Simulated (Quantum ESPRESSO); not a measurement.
# Structure of FeAgO₂

FeAgO₂ in the trigonal space group R3̄m; a = 2.812 Å and c = 18.898 Å. Cell and atoms were relaxed with PBEsol in Quantum ESPRESSO.

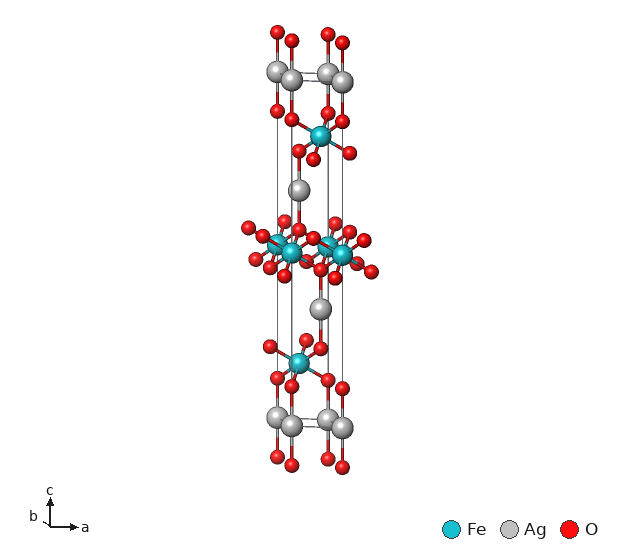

The frame is the conventional cell. Atoms beyond the cell are drawn where they complete the neighbours of those inside.

Around each Fe lie six O, at the corners of an octahedron, 1.90 Å away. Each Ag has two O neighbours, 2.16 Å away, in a straight line. The FeO₆ octahedra share edges with one another. Each O is bound to one Ag and three Fe. The bonds link all atoms into one three-dimensional net.

With 3 formula units in a cell of 129.4 Å³ the density is 7.53 g/cm³.

The run (Quantum ESPRESSO's pw.x, cell relaxation, PBEsol, spin-polarised, FeAgO2, 4 atoms, k-mesh 9×9×9, cutoff 612.3 eV) took 13 min on 8 MPI ranks of Arm Neoverse V2, shared host.

[This study's Quantum ESPRESSO runs used version 7.5.]
